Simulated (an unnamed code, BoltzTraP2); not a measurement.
# Band extrema and thermoelectric coefficients of NaHoO2, part 2 of 5

How do electrons and holes move in NaHoO2? Find the band edges, their curvature and the transport coefficients against doping.

unnamed code; DFT PBEsol+U, scalar-relativistic, plane waves, PAW.

So far, gap on the ground-state mesh (eV): step 2 (a first look on a coarse mesh) 3.98.

In doubt: warnings of the run leave room for a lower electronic state, so energies may not be the lowest and differences between runs may mislead; a part-filled 4f shell, where there is one, can sit in one of many states, so energies may not be the lowest and differences between runs may mislead; derivatives with an open 4f shell can jump between states, which bears on forces and vibrations.

## Step 3: Relaxation

Band edges move by tens of meV for each per cent of volume, so cell and ions are relaxed before anything is read from the bands.

Contents of input.yaml:

```yaml
crystal:
  lattice:
    - [1.687832, 0.97447, 5.46116]
    - [-1.687832, 0.97447, 5.46116]
    - [0.0, -1.94894, 5.46116]
  atoms:
    - { symbol: Na, position: [0.5, 0.5, 0.5] }
    - { symbol: Ho, position: [1.0, 0.0, 0.0], spin: 4.33 }
    - { symbol: O, position: [0.262149, 0.262149, 0.262149] }
    - { symbol: O, position: [0.737851, 0.737851, 0.737851] }
kpoints:
  mp_grid: { grid: [9, 9, 9] }
hamiltonian:
  xc: pbesol
  hubbard: { sites: [{ species: Ho, l: f, u_eff: 6.0 }] }
scf:
  occupations: { method: gaussian, width: 0.02 }
output:
  forces: true
  stress: true
  eigenvalues: true
  populations: true
  write_density: true
  write_potential: true
  elf: true
  volumetric_format: npy
magnetization:
  spin_polarized: true
relax:
  adjacent_minimum: "off"
  f_tol: 0.005
  max_steps: 80
  cell: { stress_tol: 0.05 }
```

Launch:

```bash
dft run input.yaml --threads 2 --pin off --max-ram 5120MiB --backend cpu --events-out ev --progress --plain --runs-dir out
```

Numbers of over 12 decimals in the logs are rounded to 6 here.

The log of the run:

```text
Warning: this run starts from the given moments with a Hubbard term on the open 4f shell of Ho (site 1, from 0). Moments do not say which orbitals of that shell are filled, and this run does not search for that, so it can stay in a state far above the lowest one. Run a single point of this input first, which does where it tells open_shell_order_search, and continue from it (checkpoint.read)
[...]
Crystal: 4 atoms, lattice volume = 53.893 Å³
Basis set: ecut = 420 eV, 1069 PW (Γ), FFT grids on a1−a2, a2, −a2+a3, exchange–correlation on 48×80×48 points (8 copies of the dense FFT grid, shifted against one another)
Bands: 28, of which v1, the nominal top of the filled ones, is band 21 counted from 1 (20 counted from 0)
Symmetry: 12 space group operations
[...]
k-points: 85 of 729
[...]
Starting moments: Σ|m| = 4.33 μB on 1 of 4 sites
[...]
SCF iter   1: F=—  HF=-13808.122400 eV  |F-HF|=—  |Δ(HF+E_count)|=         —  Δρ=3.40e-1 (↑1.38e-1 ↓3.40e-1)  dr2=1.23e2  dr2_m=7.63e0  M=1.176 μB ∫|m|=1.185 μB  β_m=0.30  ethr=3.10e-3  ⟨swp⟩=5.9  Hψ=21116  notcnv=0
[...]
SCF iter  41: F=-13810.663995 eV  HF=-13810.663995 eV  |F-HF|=1.44e-8  |Δ(HF+E_count)|=   3.39e-6  Δρ=4.54e-6 (↑3.42e-6 ↓4.54e-6)  dr2=3.27e-8  dr2_m=1.24e-9  M=4.000 μB ∫|m|=4.040 μB  ethr=2.38e-10  ⟨swp⟩=15.8  Hψ=39524  notcnv=0
[...]
SCF 1 converged in 41 iterations: F = -13810.663995 eV  dr2 = 3.27e-8
[...]
relax step   1: F+E_penalty+E_count = -13810.66399505 eV  Δ(F+E_penalty+E_count) = +0.000e0 eV  max|allowed force component| = 9.620e-3 eV/Å  Δτ_max = 0.0000 Å  P = +0.750 GPa  Ω = 53.893 Å³  (41 SCF iters, dr2 threshold 1.00e-7 eV, accepted)
Crystal: 4 atoms, lattice volume = 54.329 Å³
Basis set: ecut = 420 eV, 1075 PW (Γ), FFT grids on a1−a2, a2, −a2+a3, exchange–correlation on 48×80×48 points (8 copies of the dense FFT grid, shifted against one another)
[...]
Starting moments: Σ|m| = 4.33 μB on 1 of 4 sites; this step starts from the density that it was given
[...]
iter 1 solved again at ethr=4.54e-7 eV; its pass at ethr=3.10e-3 eV (dr2=1.91e-4 eV) is discarded
[...]
SCF iter  17: F=-13810.663917 eV  HF=-13810.663917 eV  |F-HF|=0.00e0  |Δ(HF+E_count)|=   5.36e-9  Δρ=6.51e-8 (↑4.85e-8 ↓6.51e-8)  dr2=3.58e-12  dr2_m=3.38e-13  M=4.000 μB ∫|m|=4.041 μB  ethr=1.00e-12  ⟨swp⟩=5.1  Hψ=26707  notcnv=0
[...]
SCF 2 converged in 17 iterations: F = -13810.663917 eV  dr2 = 3.58e-12
relax step   2: F+E_penalty+E_count = -13810.66391724 eV  Δ(F+E_penalty+E_count) = +7.781e-5 eV  max|allowed force component| = 5.255e-2 eV/Å  Δτ_max = 0.0015 Å  P = -0.016 GPa  Ω = 54.329 Å³  energy of the carried Pulay correction = -1.345e-3 eV  (17 SCF iters, accepted)
Crystal: 4 atoms, lattice volume = 54.413 Å³
[...]
SCF iter  17: F=-13810.663966 eV  HF=-13810.663966 eV  |F-HF|=9.09e-12  |Δ(HF+E_count)|=  5.06e-10  Δρ=8.57e-8 (↑8.57e-8 ↓8.54e-8)  dr2=1.11e-12  dr2_m=3.31e-12  M=4.000 μB ∫|m|=4.041 μB  ethr=1.00e-12  ⟨swp⟩=5.0  Hψ=25180  notcnv=0
[...]
SCF 3 converged in 17 iterations: F = -13810.663966 eV  dr2 = 1.11e-12
relax step   3: F+E_penalty+E_count = -13810.66396606 eV  Δ(F+E_penalty+E_count) = -4.882e-5 eV  max|allowed force component| = 1.523e-3 eV/Å  Δτ_max = 0.0044 Å  P = -0.058 GPa  Ω = 54.413 Å³  energy of the carried Pulay correction = -1.604e-3 eV  (17 SCF iters, accepted)
[...]
relax step   4: F+E_penalty+E_count = -13810.66404630 eV  Δ(F+E_penalty+E_count) = -8.023e-5 eV  max|allowed force component| = 8.804e-4 eV/Å  Δτ_max = 0.0000 Å  P = +0.008 GPa  Ω = 54.389 Å³  energy of the carried Pulay correction = -1.532e-3 eV  (17 SCF iters, accepted)
[...]
relax step   5: F+E_penalty+E_count = -13810.66581470 eV  Δ(F+E_penalty+E_count) = -1.768e-3 eV  max|allowed force component| = 7.552e-4 eV/Å  Δτ_max = 0.0000 Å  P = +0.059 GPa  Ω = 54.389 Å³  stress off target by 9.96e-2 GPa  SCF on the basis re-selected at this cell (its energy is not comparable with the rows above)  (6 SCF iters)
[...]
relax step   6: F+E_penalty+E_count = -13810.66570332 eV  Δ(F+E_penalty+E_count) = +1.114e-4 eV  max|allowed force component| = 2.456e-4 eV/Å  Δτ_max = 0.0005 Å  P = +0.004 GPa  Ω = 54.429 Å³  energy of the carried Pulay correction = -1.235e-4 eV  (15 SCF iters, accepted)
[...]
SCF iter   5: F=-13810.665827 eV  HF=-13810.665827 eV  |F-HF|=2.36e-11  |Δ(HF+E_count)|=  4.91e-11  Δρ=8.91e-8 (↑8.91e-8 ↓8.68e-8)  dr2=6.65e-12  dr2_m=1.15e-13  M=4.000 μB ∫|m|=4.041 μB  ethr=1.00e-12  ⟨swp⟩=6.0  Hψ=21652  notcnv=0
SCF 7 converged in 5 iterations: F = -13810.665827 eV  dr2 = 6.65e-12
relax step   7: F+E_penalty+E_count = -13810.66582731 eV  Δ(F+E_penalty+E_count) = -1.240e-4 eV  max|allowed force component| = 2.502e-4 eV/Å  Δτ_max = 0.0000 Å  P = +0.006 GPa  Ω = 54.429 Å³  stress off target by 1.02e-2 GPa  SCF on the basis re-selected at this cell (its energy is not comparable with the rows above)  (5 SCF iters)
[...]
SCF converged after 5 iterations
Magnetization: 4.0000 μB (23.0000 up, 19.0000 down)
Absolute magnetization: 4.0348 μB (∫|ρ↑−ρ↓|, with the PAW one-centre terms)
[...]
Per-site moments (μB) at R_I (Å): [(0.000273381, 1.036417), (3.936385, 0.938135), (-0.00647001, 0.938135), (-0.00647001, 0.938135)]
Free energy (F): -13810.665827 eV
[...]
Internal energy: -13810.665827 eV  (E = F + TS)
E sigma→0 (E₀):  -13810.665827 eV
Fermi energy:    10.589122 eV
[...]
--- Forces (eV/Å), atoms counted from 1 ---
  atom   1  Na     0.00000000     0.00000000     0.00000000
  atom   2  Ho     0.00000000    -0.00000000     0.00000000
  atom   3  O      0.00000000     0.00000000     0.00025017
  atom   4  O      0.00000000    -0.00000000    -0.00025017
  max |Σ_I F_I| component: 3.47e-18 eV/Å
--- Stress (GPa, compression-positive) ---
        0.003332       0.000000      -0.000000
        0.000000       0.003332      -0.000000
       -0.000000      -0.000000       0.010207
  P = ⅓ Tr σ = 0.0056 GPa (0.056 kbar)
--- Band table (eV; the first three rows and the last of 170) ---
  k-point 0 ↑: bands = [... 17 lower, 5.3543, 6.4825, 6.4825, 8.4880, 8.6319, 8.6319, 12.5463, 14.8115, ... 3 higher]
  k-point 1 ↑: bands = [... 17 lower, 5.5765, 6.4631, 6.5802, 8.1430, 8.5142, 8.5310, 13.0649, 14.5372, ... 3 higher]
  k-point 2 ↑: bands = [... 17 lower, 5.9784, 6.6075, 6.7741, 7.2128, 8.2945, 8.5169, 13.7591, 14.3940, ... 3 higher]
  k-point 84 ↓: bands = [... 17 lower, 7.9614, 8.1988, 12.8856, 12.9097, 12.9516, 13.4473, 14.6488, 14.8636, ... 3 higher]
Occupation matrices written to <dir>
--- Relaxed structure (5 steps of the walk, 5 accepted, 2 SCFs on fresh bases) ---
  F+E_penalty+E_count = -13810.66582731 eV   max|allowed force component| = 2.502e-4 eV/Å   (the final SCF, on the basis selected at the relaxed cell)
  cell:  # Å, volume = 54.4293 Å³
    - [1.689067, 0.975184, 5.507415]
    - [-1.689067, 0.975184, 5.507415]
    - [0, -1.950367, 5.507415]
  atoms:
    - { symbol: Na, position: [0.5, 0.5, 0.5] }
    - { symbol: Ho, position: [1.0, 0.0, 5.551115123125783e-17] }
    - { symbol: O, position: [0.262534, 0.262534, 0.262534] }
    - { symbol: O, position: [0.737466, 0.737466, 0.737466] }
--- Löwdin populations: 4 sites ---
  site symbol       q [e]    m [muB]
     0     Na      8.1920     0.0005
     1     Ho     20.2738     3.9586
     2      O      6.6990     0.0078
     3      O      6.6990     0.0078
  spilling = 0.003243 (of n_electrons = 42.000000)
```

The job ended after 78 s (2 threads of Intel Xeon Platinum 8488C (Sapphire Rapids), shared host; peak memory 0.66 GiB; 2.5 min of CPU time).

The steps of the relaxation:

```csv
step,energy less that of the first step (eV),largest force component (eV/Å),pressure (GPa),volume (Å³)
1,0.0000,0.0096,0.75,53.89
2,0.0001,0.0525,-0.02,54.33
3,0.0000,0.0015,-0.06,54.41
4,-0.0001,0.0009,0.01,54.39
5*,-0.0018,0.0008,0.06,54.39
6,-0.0017,0.0002,0.00,54.43
7*,-0.0018,0.0003,0.01,54.43
```

Relaxation steps marked * repeat the geometry before them on a plane-wave basis chosen anew for their cell, so energy and pressure can jump there.

Forces are held to the 12 operations that the run works with; a distortion that breaks them can't arise in this run.

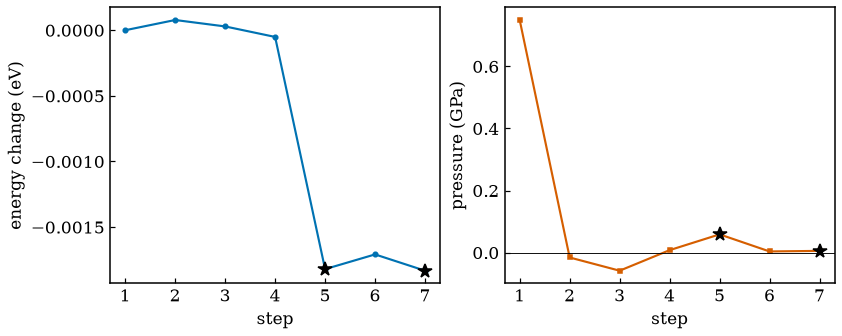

Energy and pressure along the relaxation. Stars mark steps on a basis chosen anew.

```csv
"conventional cell, symmetrised",before,after,change
a (Å),3.376,3.378,+0.1 %
b (Å),3.376,3.378,+0.1 %
c (Å),16.383,16.522,+0.8 %
volume (Å³/atom),13.47,13.61,+1.0 %
```

This step gave:

```yaml
free_energy: -13810.6658 eV
absolute_magnetization: 4.035 μB
site_moments: 2.73e-4, 3.936, -0.006470, -0.006470 μB
pressure: 0.005623 GPa
energy_per_atom: -3452.6665 eV
volume_per_atom: 13.61 Å³
gap_by_spin: 3.914, 4.090 eV
gap_on_the_ground_state_mesh: 3.914 eV
direct_gap_on_the_ground_state_mesh: 3.914 eV
```

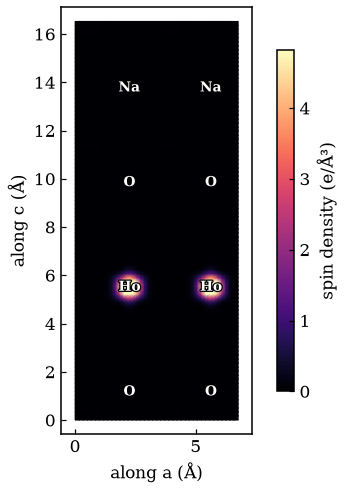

Spin density in the ac plane of the conventional cell at fractional y = 0.333, with atoms of Na and Ho and O within 0.2 Å of it.

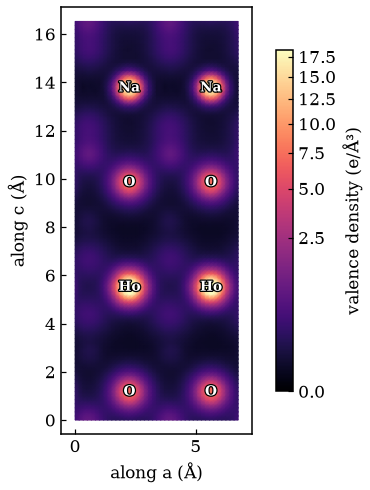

Valence density in the ac plane of the conventional cell at fractional y = 0.333, with atoms of Na and Ho and O within 0.2 Å of it. It is the smooth field of the valence electrons, not physical close to the nuclei. The colour scale is stretched toward low values.

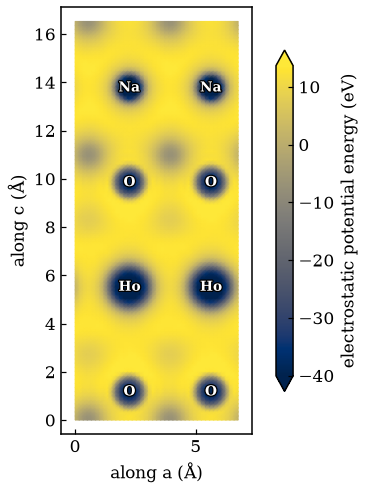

Electrostatic potential energy in the ac plane of the conventional cell at fractional y = 0.333, with atoms of Na and Ho and O within 0.2 Å of it. With pseudopotentials it is smooth inside the atoms' cores, unlike the true potential.

## Step 4: Tighter thresholds

The runs that follow take small differences, which need a base closer to rest than an ordinary relaxation gives.

input.yaml, the sections that differ from step 3:

```yaml
crystal:
  lattice:
    - [1.6890674329, 0.975183537, 5.5074149042]
    - [-1.6890674329, 0.975183537, 5.5074149042]
    - [0.0, -1.9503670741, 5.5074149042]
  atoms:
    - { symbol: Na, position: [0.5, 0.5, 0.5] }
    - { symbol: Ho, position: [1.0, 0.0, 0.0], spin: 4.33 }
    - { symbol: O, position: [0.2625336925, 0.2625336925, 0.2625336925] }
    - { symbol: O, position: [0.7374663075, 0.7374663075, 0.7374663075] }
output:
  forces: true
  stress: true
  eigenvalues: true
  populations: true
relax:
  adjacent_minimum: "off"
  f_tol: 0.001
  max_steps: 60
  cell: { stress_tol: 0.01 }
# kpoints, hamiltonian, scf, magnetization: as in step 3
```

The log of the run:

```text
[...]
Crystal: 4 atoms, lattice volume = 54.429 Å³
Basis set: ecut = 420 eV, 1075 PW (Γ), FFT grids on a1−a3, a2−a3, a3, exchange–correlation on 48×48×80 points (8 copies of the dense FFT grid, shifted against one another)
Bands: 28, of which v1, the nominal top of the filled ones, is band 21 counted from 1 (20 counted from 0)
[...]
- { symbol: Ho, position: [1.0, 1.1102230246251565e-16, 0.0] }
    - { symbol: O, position: [0.262538, 0.262538, 0.262538] }
    - { symbol: O, position: [0.737462, 0.737462, 0.737462] }
--- Löwdin populations: 4 sites ---
  site symbol       q [e]    m [muB]
     0     Na      8.1920     0.0005
     1     Ho     20.2738     3.9586
     2      O      6.6990     0.0078
     3      O      6.6990     0.0078
  spilling = 0.003243 (of n_electrons = 42.000000)
[key lines of the parts left out:]
SCF converged after 4 iterations
Magnetization: 4.0000 μB (23.0000 up, 19.0000 down)
Free energy (F): -13810.665816 eV
Fermi energy:    10.588059 eV
P = ⅓ Tr σ = 0.0019 GPa (0.019 kbar)
```

Elapsed: 95 s, on 2 threads; peak memory 0.66 GiB; 3 min of CPU time.

Little changed from the start: no atom moved by 0.005 Å and no cell edge by 0.1 %.

This step gave:

```
pressure    : 0.001876 GPa
gap by spin : 3.914, 4.089 eV
```

The value for the gap on the ground-state mesh stays at 3.91 eV, as in step 3 (changed since: other force threshold).

(Continued in part 3 of 5.)

[Launcher and loader lines and one remark on files are left out of these logs.]

[Logs are printed without paths, hosts, clocks, repeated set-up lines and the standing remarks that a program may print on its own settings, such as how far it seeks lower states.]

[Hosts, paths, dates, database ids (printed as entryN), source tags and the programs' standing remarks are cut or masked in the printed files.]
